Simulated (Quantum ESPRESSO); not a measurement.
# Infrared spectrum of CdS from first principles

Hawleyite (CdS), cubic, space group F4̄3m (No. 216), a = 5.762 Å. Zone-centre modes computed with LDA in Quantum ESPRESSO (a plane-wave cutoff of 544 eV and 8 × 8 × 8 k-points), at the computed lattice constants. Each line is drawn with a width of 10 cm⁻¹, chosen for the plot; the lines are those of transverse modes, and the longitudinal ones of polar modes lie higher.

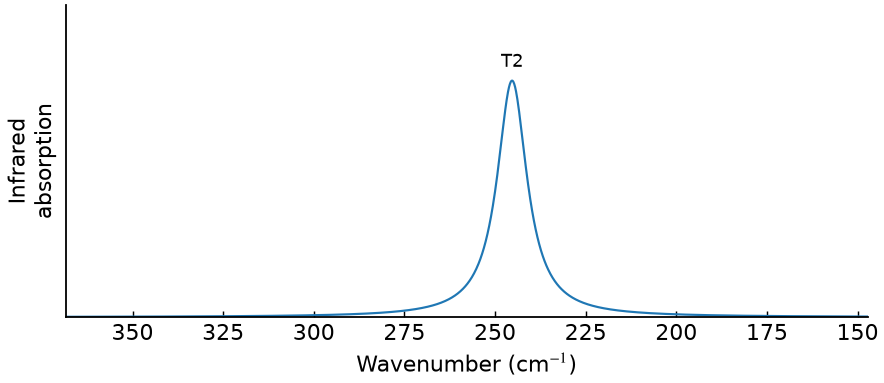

With two atoms in the primitive cell there are 3 optical modes. The two transverse ones lie at 245.3 cm⁻¹; the longitudinal one is lifted by its electric field.

Wall times in the study that this comes from, which may hold more runs than are used here (LDA, CdS, 2 atoms, k-mesh 8×8×8, cutoff 40 Ry), on shared hosts:

| program | run | hardware | wall time |
| --- | --- | --- | --- |
| Quantum ESPRESSO's pw.x | SCF | 4 MPI ranks of Arm Neoverse V1 | 4.8 s |
| Quantum ESPRESSO's ph.x | phonons by linear response | 4 MPI ranks of Arm Neoverse V1 | 69 s |
| Quantum ESPRESSO's dynmat.x | zone-centre modes, IR and Raman | 1 thread of Arm Neoverse V1 | 0.45 s |

Each time is that of one step. Some steps read the files of earlier runs, which need not all be listed here.

[This study's Quantum ESPRESSO runs used version 7.5.]
